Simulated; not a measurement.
**Run report: C₂H₄F (charge +1), single-point calculation**

The run: single-point calculation of C₂H₄F, charge +1. Method and program: RKS wB97M-V/def2-TZVPP.

The geometry is a minimum found at another level. The geometry comes from this level: PBE0-D4/def2-TZVP.

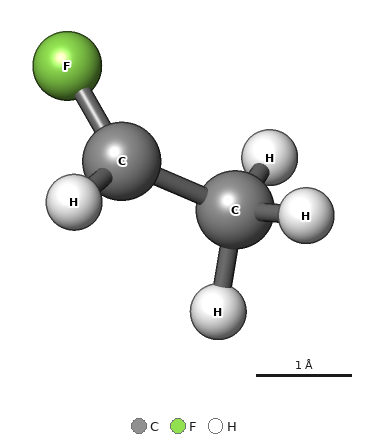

**Figure 1.** The structure as given in the input (ball-and-stick view, seen at a tilt). Bond lengths as drawn: C–C 1.42 Å, C–F 1.25 Å and C–H 1.09 to 1.11 Å.

### Input file
```yaml
crystal:
  periodic: [false, false, false]
  atoms:
    - {symbol: C, position_ang: [-0.306960, -0.060668, -0.550332]}
    - {symbol: C, position_ang: [0.382833, 0.106480, 0.678573]}
    - {symbol: F, position_ang: [0.747111, 1.233510, 1.075738]}
    - {symbol: H, position_ang: [-1.238797, -0.614497, -0.323466]}
    - {symbol: H, position_ang: [-0.485325, 0.859523, -1.102187]}
    - {symbol: H, position_ang: [0.644178, -0.712100, 1.358144]}
    - {symbol: H, position_ang: [0.256960, -0.812257, -1.136470]}
basis:
  gaussian: {orbitals: def2-TZVPP}
total_charge: 1
hamiltonian: {xc: {name: wB97M-V}}
```

Launch command:
```bash
dft run in.yaml --threads 2 --pin off --events-out ev --progress --plain --max-ram 4352MiB
```

### What the program printed
```
Functional definition: wB97M-V
  name "wB97M-V"
  cite "Mardirossian & Head-Gordon, J. Chem. Phys. 144, 214110 (2016) doi:10.1063/1.4952647"
  cite "Becke, J. Chem. Phys. 107, 8554 (1997) doi:10.1063/1.475007"
  cite "Vydrov & Van Voorhis, J. Chem. Phys. 133, 244103 (2010) doi:10.1063/1.3521275"
  # Of w^i u^j: cxij and so on, Table III.
  parameter omega = 0.3/bohr
  parameter cx = 0.15
  parameter cx01 = 1.007
  parameter cx10 = 0.259
  parameter css00 = 0.443
  parameter css04 = -1.437
  parameter css10 = -4.535
  parameter css20 = -3.390
  parameter css43 = 4.278
  parameter cos00 = 1.000
  parameter cos10 = 1.358
  parameter cos20 = 2.924
  parameter cos21 = -8.812
  parameter cos60 = -1.390
  parameter cos61 = 9.142
  parameter b = 6.0
  parameter c = 0.01
  gx(w, u) = 1 - cx + cx01*u + cx10*w
  gss(w, u) = css00 + css04*u^4 + css10*w + css20*w^2 + css43*w^4*u^3
  gos(w, u) = cos00 + cos10*w + (cos20 + cos21*u)*w^2 + (cos60 + cos61*u)*w^6
  exchange = spin_sum(e_x_unif_sr(omega)*gx(b97_w, b97_u_x)) + cx*exact_x_sr(omega) + exact_x_lr(omega)
  correlation = spin_sum(e_c_pw_mod_same_spin*gss(b97_w, b97_u_same))
      + integral(e_c_pw_mod_opposite_spin*gos(b97_w_opposite, b97_u_opposite)) + vv10(b, c)
752 factors; their error is unknown
189 factors; integrals over basis functions are off by at most 9.7e-6 eV
mean field evaluation 1: about -4840.9072 eV, gradient 6.0e1 eV
mean field evaluation 2: about -4842.1089 eV, gradient 5.8e1 eV
mean field evaluation 4: about -4846.7036 eV, gradient 1.4e0 eV
mean field evaluation 8: about -4846.7150 eV, gradient 1.9e-2 eV
mean field evaluation 16: about -4846.7065 eV, gradient 1.3e-5 eV
mean field -4846.70653215 eV, -178.1131798410 hartree, gradient 1.3e-5 eV, S^2 0.000000; 0 other end points of the search recorded, 0 dependent functions left out
reference -4846.70656640 eV, -178.1131810995 hartree; 12, 12 occupied and 137, 137 virtual orbitals, 752 factors
Total energy: -4846.70656640 eV, -178.1131810995 hartree
```

### Results in brief

- outcome: converged
- total energy: −4846.7066 eV
- SCF solution under orbital rotations: stable
- hardware: 2 threads of Intel Xeon, 15 GiB of memory available, shared host
- wall time: 3.1 s (CPU time 5.8 s)
- peak memory: 0.29 GiB
